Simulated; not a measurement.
# Thermal expansion of MgO

Periclase (MgO, space group Fm3̄m, No. 225); a = 4.254 Å. Computed with PBE phonons in the quasi-harmonic approximation.

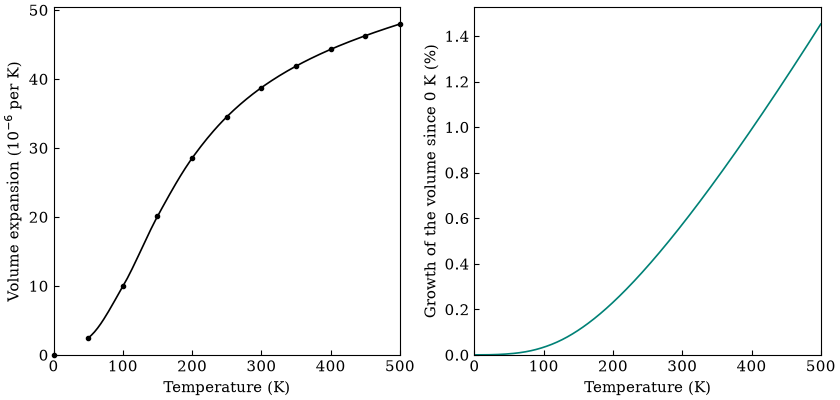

At 300 K the volume grows by 38.7 × 10⁻⁶ per kelvin, which is 12.9 × 10⁻⁶ for a length. From 0 to 500 K the volume grows by 1.45 % in all. The quasi-harmonic approximation behind this lets the phonons depend on the volume and on nothing else, which fails near melting.

Measured cost of this study's runs, whether or not they are used above (unnamed code, PBE, MgO, 2 atoms, k-mesh 12×12×12), all on 4 threads of Intel Xeon Platinum 8488C (Sapphire Rapids), shared host:

| run | cutoff | q-mesh | wall time |
| --- | --- | --- | --- |
| cell relaxation | 420 eV | – | 3.1 s |
| DFPT phonons and thermal expansion | 487.2 eV | 4×4×4 | 8.3 min |
